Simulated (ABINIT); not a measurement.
**Phonon calculation of Cd (part 1 of 2)**

The run: phonon calculation of Cd (2 atoms in the cell). Method and program: Kohn-Sham DFT of a periodic cell, LDA-PZ, JTH PAW LDA v2.0, no spin polarisation (ABINIT 10.8.3).

The structure derives from an entry of the Crystallography Open Database.

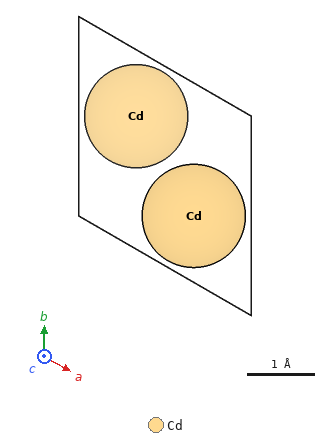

Figure 1. The input geometry (spheres-only view of the cell of the calculation, along the c axis). An atom can appear more than once, as a periodic image.

## Input
```
# Datasets
ndtset 2

# Pseudopotentials
pp_dirpath "./"
pseudos "Cd.LDA_PW-JTH.xml"

# Structure
acell 3*1.0 Angstrom
rprim
     2.9788700000     0.0000000000     0.0000000000
    -1.4894350000     2.5797770946     0.0000000000
     0.0000000000     0.0000000000     5.6176500000
ntypat 1
znucl 48
natom 2
typat 1 1
xred
            2/3            1/3            3/4
            1/3            2/3            1/4

# Plane-wave basis
ecut 598.650497 eV
pawecutdg 44.0

# k points
ngkpt 12 12 6
nshiftk 1
shiftk 0.0 0.0 0.0

# Exchange and correlation
ixc 2

# Bands and occupations
nband 20
occopt 3
tsmear 0.2 eV

# SCF cycle
nstep 80
nline 8

# Output
prteig 0
prtebands 0
prtwf 0
prtden 0
prtpot 0

# Dataset 1: ground state
kptopt1 1
tolvrs1 1.0e-11
prtwf1 1
tolwfr1 1.0e-14
nbdbuf1 4
nline1 6

# Dataset 2: response at q = 0 to atomic displacements
rfphon2 1
rfatpol2 1 2
rfdir2 1 1 1
getwfk2 1
kptopt2 2
nqpt2 1
qpt2 0.0 0.0 0.0
tolvrs2 1.0e-11
```

## File mrgddb.in
```
merged_DDB
Cd
2
runo_DS1_DDB
runo_DS2_DDB
```

## File anaddb.abi
```
ddb_filepath "merged_DDB"
output_file "anaddb.abo"
outdata_prefix "ana"
asr 1
chneut 0
dipdip 0
dieflag 0
enunit 0
eivec 1
nph1l 1
qph1l 0.0 0.0 0.0 1.0
```

Machine: 1 thread of Arm Neoverse V2, 24 GiB of memory available, shared host.

Command:
```bash
abinit run.abi > log 2>&1
mrgddb < mrgddb.in > mrgddb.log 2>&1
anaddb anaddb.abi > anaddb.log 2>&1
```

## Output
```
.Version 10.8.3 of ABINIT
 DATASET    1 : space group P6_3/m m c (#194); Bravais hP (primitive hexag.)
================================================================================
 Values of the parameters that define the memory need for DATASET  1.
     intxc =       0    ionmov =       0      iscf =      17    lmnmax =      18
     lnmax =       6     mgfft =      48  mpssoang =       3    mqgrid =    3170
     natom =       2  nloc_mem =       2    nspden =       1   nspinor =       1
    nsppol =       1      nsym =      24    n1xccc =       1    ntypat =       1
    occopt =       3   xclevel =       1
       mpw =        1456          nfft =       27648          nkpt =          76
 PAW method is used; the additional fine FFT grid is defined by:
   mgfftf=        64    nfftf =     82944
================================================================================
================================================================================

 DATASET    2 : space group P6_3/m m c (#194); Bravais hP (primitive hexag.)
================================================================================
 Values of the parameters that define the memory need for DATASET  2 (RF).
     intxc =       0      iscf =       7    lmnmax =      18     lnmax =       6
     mgfft =      48  mpssoang =       3    mqgrid =    3001     natom =       2
  nloc_mem =       2    nspden =       1   nspinor =       1    nsppol =       1
      nsym =      24    n1xccc =       1    ntypat =       1    occopt =       3
   xclevel =       1
      nfft =       27648          nkpt =         436
================================================================================
================================================================================

--------------------------------------------------------------------------------
------------- Echo of variables that govern the present computation ------------
--------------------------------------------------------------------------------
 -outvars: echo values of preprocessed input variables --------
            acell      1.8897261259E+00  1.8897261259E+00  1.8897261259E+00 Bohr
              amu      1.12411000E+02
             ecut      2.20000000E+01 Hartree
           getwfk1          0
           getwfk2          1
             iscf1         17
             iscf2          7
                       outvar_i_n : Printing only first  50 k-points.
              ixc           2
           jdtset        1    2
                       outvar_i_n : Printing only first  50 k-points.
           kptopt1          1
           kptopt2          2
         kptrlatt       12    0    0      0   12    0      0    0    6
          kptrlen      6.36949198E+01
            natom           2
            nband1         20
            nband2         20
           nbdbuf1          4
           nbdbuf2          2
           ndtset           2
            ngfft          24      24      48
          ngfftdg          36      36      64
             nkpt1         76
             nkpt2        436
            nline1          6
            nline2          8
             nqpt1          0
             nqpt2          1
            nstep          80
             nsym          24
           ntypat           1
                       prtocc : prtvol=0, do not print more k-points.
                       prtocc : prtvol=0, do not print more k-points.
           occopt           3
        optdriver1          0
        optdriver2          1
        pawecutdg      4.40000000E+01 Hartree
           prtden           0
        prtebands           0
           prteig           0
            prtwf1          1
            prtwf2          0
           rfphon1          0
           rfphon2          1
            rprim      2.9788700000E+00  0.0000000000E+00  0.0000000000E+00
                      -1.4894350000E+00  2.5797770946E+00  0.0000000000E+00
                       0.0000000000E+00  0.0000000000E+00  5.6176500000E+00
          spgroup         194
           tolvrs      1.00000000E-11
           tolwfr1     1.00000000E-14
           tolwfr2     0.00000000E+00
           tsmear      7.34986444E-03 Hartree
            typat      1  1
           useylm           1
                       outvars : Printing only first  50 k-points.
           xangst      1.4894350000E+00  8.5992569820E-01  4.2132375000E+00
                      -7.2606092717E-18  1.7198513964E+00  1.4044125000E+00
            xcart      2.8146242323E+00  1.6250240582E+00  7.9618649784E+00
                      -1.3720563031E-17  3.2500481165E+00  2.6539549928E+00
             xred      6.6666666667E-01  3.3333333333E-01  7.5000000000E-01
                       3.3333333333E-01  6.6666666667E-01  2.5000000000E-01
            znucl       48.00000

================================================================================

 chkinp: Checking input parameters for consistency, jdtset=   1.

 chkinp: Checking input parameters for consistency, jdtset=   2.

================================================================================
== DATASET  1 ==================================================================

--- !DatasetInfo
iteration_state: {dtset: 1, }
dimensions: {natom: 2, nkpt: 76, mband: 20, nsppol: 1, nspinor: 1, nspden: 1, mpw: 1456, }
cutoff_energies: {ecut:  22.0, pawecutdg:  44.0, }
electrons: {nelect:   2.40000000E+01, charge:   0.00000000E+00, occopt:   3.00000000E+00, tsmear:   7.34986444E-03, }
meta: {optdriver: 0, ionmov: 0, optcell: 0, iscf: 17, paral_kgb: 0, }
...

 Exchange-correlation functional for the present dataset will be:
  LDA: Perdew-Zunger-Ceperley-Alder - ixc=2
  J.P.Perdew and A.Zunger, PRB 23, 5048 (1981)

 Real(R)+Recip(G) space primitive vectors, cartesian coordinates (Bohr,Bohr^-1):
 R(1)=  5.6292485  0.0000000  0.0000000  G(1)=  0.1776436  0.1025626  0.0000000
 R(2)= -2.8146242  4.8750722  0.0000000  G(2)=  0.0000000  0.2051252  0.0000000
 R(3)=  0.0000000  0.0000000 10.6158200  G(3)=  0.0000000  0.0000000  0.0941990
 Unit cell volume ucvol=  2.9132987E+02 bohr^3
 Angles (23,13,12)=  9.00000000E+01  9.00000000E+01  1.20000000E+02 degrees

 Coarse grid specifications (used for wave-functions):

 getcut: wavevector=  0.0000  0.0000  0.0000  ngfft=  24  24  48
         ecut(hartree)=     22.000   => boxcut(ratio)=   2.01922

 Fine grid specifications (used for densities):

 getcut: wavevector=  0.0000  0.0000  0.0000  ngfft=  36  36  64
         ecut(hartree)=     44.000   => boxcut(ratio)=   2.01899

--- Pseudopotential description ------------------------------------------------
- pspini: atom type   1  psp file is ./Cd.LDA_PW-JTH.xml
 Pseudopotential format is: paw10
 basis_size (lnmax)=  6 (lmn_size= 18), orbitals=   0   0   1   1   2   2
 Spheres core radius: rc_sph= 2.50233826
 Shapefunction is BESSEL type: shapef(r,l)=aa(1,l)*jl(q(1,l)*r)+aa(2,l)*jl(q(2,l)*r)
 Radius for shape functions =  2.31074885
 Compensation charge density is not taken into account in XC energy/potential

   1.19152097E+03                                ecore*ucvol(ha*bohr**3)
--------------------------------------------------------------------------------

================================================================================

--- !BeginCycle
iteration_state: {dtset: 1, }
solver: {iscf: 17, nstep: 80, nline: 6, wfoptalg: 10, }
tolerances: {tolwfr: 1.00E-14, tolvrs: 1.00E-11, }
...

     iter   Etot(hartree)      deltaE(h)  residm     nres2
 ETOT  1  -95.163686527149    -9.516E+01 4.596E-01 2.450E+00
 ETOT  2  -95.355275679306    -1.916E-01 8.276E-02 3.667E-01
 ETOT  3  -95.354493800660     7.819E-04 2.369E-02 1.113E-01
 ETOT  4  -95.354661209782    -1.674E-04 1.302E-03 2.639E-02
 ETOT  5  -95.354756957941    -9.575E-05 6.438E-04 1.618E-04
 ETOT  6  -95.354757645059    -6.871E-07 4.880E-04 2.081E-06
 ETOT  7  -95.354757647455    -2.396E-09 5.118E-05 1.602E-07
 ETOT  8  -95.354757647745    -2.898E-10 6.792E-05 1.160E-08
 ETOT  9  -95.354757647696     4.891E-11 1.458E-05 8.498E-10
 ETOT 10  -95.354757647697    -1.080E-12 2.149E-05 3.026E-12
 ETOT 11  -95.354757647697    -4.263E-13 4.778E-06 9.349E-14
 ETOT 12  -95.354757647697     1.705E-13 7.003E-06 8.422E-15
 ETOT 13  -95.354757647697     1.279E-13 1.561E-06 3.430E-16
 ETOT 14  -95.354757647697     0.000E+00 2.287E-06 3.518E-17
 ETOT 15  -95.354757647697     0.000E+00 5.095E-07 8.832E-19
 ETOT 16  -95.354757647697    -1.563E-13 7.479E-07 3.721E-19
 ETOT 17  -95.354757647697    -1.137E-13 1.665E-07 2.348E-19
 ETOT 18  -95.354757647696     7.532E-13 2.450E-07 3.853E-20
 ETOT 19  -95.354757647696     2.558E-13 5.448E-08 3.678E-20
 ETOT 20  -95.354757647696    -3.695E-13 8.037E-08 2.415E-19
 ETOT 21  -95.354757647696     2.842E-13 1.785E-08 6.745E-19
 ETOT 22  -95.354757647696    -7.105E-14 2.639E-08 1.404E-18
 ETOT 23  -95.354757647696     1.421E-13 5.857E-09 1.940E-18
 ETOT 24  -95.354757647697    -7.816E-13 8.675E-09 2.494E-18
 ETOT 25  -95.354757647697    -5.684E-14 1.924E-09 8.049E-18
 ETOT 26  -95.354757647697     3.553E-13 2.853E-09 8.723E-18
 ETOT 27  -95.354757647697    -8.100E-13 6.323E-10 9.132E-18
 ETOT 28  -95.354757647696     1.165E-12 9.390E-10 9.854E-18
 ETOT 29  -95.354757647696    -9.948E-14 2.080E-10 9.831E-18
 ETOT 30  -95.354757647697    -7.248E-13 3.092E-10 8.989E-18
 ETOT 31  -95.354757647698    -6.111E-13 6.849E-11 8.770E-18
 ETOT 32  -95.354757647698    -1.137E-13 1.019E-10 8.940E-18
 ETOT 33  -95.354757647697     7.390E-13 2.256E-11 8.895E-17
 ETOT 34  -95.354757647695     1.648E-12 3.359E-11 1.100E-16
 ETOT 35  -95.354757647697    -1.279E-12 7.437E-12 1.059E-16
 ETOT 36  -95.354757647698    -9.379E-13 1.108E-11 7.674E-17
 ETOT 37  -95.354757647697     7.674E-13 2.452E-12 3.810E-17
 ETOT 38  -95.354757647697    -5.116E-13 3.654E-12 3.338E-17
 ETOT 39  -95.354757647697     2.700E-13 8.088E-13 2.285E-17
 ETOT 40  -95.354757647697     4.121E-13 1.206E-12 8.622E-19
 ETOT 41  -95.354757647697    -5.826E-13 2.669E-13 1.226E-19
 ETOT 42  -95.354757647697     6.537E-13 3.979E-13 6.440E-21
 ETOT 43  -95.354757647697     2.842E-14 8.806E-14 1.453E-21
 ETOT 44  -95.354757647696     1.563E-13 1.314E-13 1.342E-21
 ETOT 45  -95.354757647697    -5.684E-14 2.907E-14 9.041E-22
 ETOT 46  -95.354757647697    -2.984E-13 4.336E-14 8.364E-21
 ETOT 47  -95.354757647696     6.821E-13 9.949E-15 1.497E-21

 At SCF step   47  max residual=  9.95E-15 < tolwfr=  1.00E-14 AND nres2   =  1.50E-21 < tolvrs=  1.00E-11 =>converged.

 Cartesian components of stress tensor (hartree/bohr^3)
  sigma(1 1)=  1.67151430E-04  sigma(3 2)=  0.00000000E+00
  sigma(2 2)=  1.67151430E-04  sigma(3 1)=  0.00000000E+00
  sigma(3 3)=  8.14353538E-05  sigma(2 1)=  0.00000000E+00

--- !ResultsGS
iteration_state: {dtset: 1, }
comment   : Summary of ground state results
lattice_vectors:
- [  5.6292485,   0.0000000,   0.0000000, ]
- [ -2.8146242,   4.8750722,   0.0000000, ]
- [  0.0000000,   0.0000000,  10.6158200, ]
lattice_lengths: [   5.62925,    5.62925,   10.61582, ]
lattice_angles: [ 90.000,  90.000, 120.000, ] # degrees, (23, 13, 12)
lattice_volume:   2.9132987E+02
convergence: {deltae:  6.821E-13, res2:  1.497E-21, residm:  9.949E-15, diffor: null, }
etotal    :  -9.53547576E+01
entropy   :   0.00000000E+00
fermie    :   2.70424325E-01
cartesian_stress_tensor: # hartree/bohr^3
- [  1.67151430E-04,   0.00000000E+00,   0.00000000E+00, ]
- [  0.00000000E+00,   1.67151430E-04,   0.00000000E+00, ]
- [  0.00000000E+00,   0.00000000E+00,   8.14353538E-05, ]
pressure_GPa:  -4.0771E+00
xred      :
- [  6.6667E-01,   3.3333E-01,   7.5000E-01, Cd]
- [  3.3333E-01,   6.6667E-01,   2.5000E-01, Cd]
cartesian_forces: # hartree/bohr
- [  0.00000000E+00,   0.00000000E+00,  -0.00000000E+00, ]
- [  0.00000000E+00,   0.00000000E+00,  -0.00000000E+00, ]
force_length_stats: {min:   0.00000000E+00, max:   0.00000000E+00, mean:   0.00000000E+00, }
...

 Integrated electronic density in atomic spheres:
```
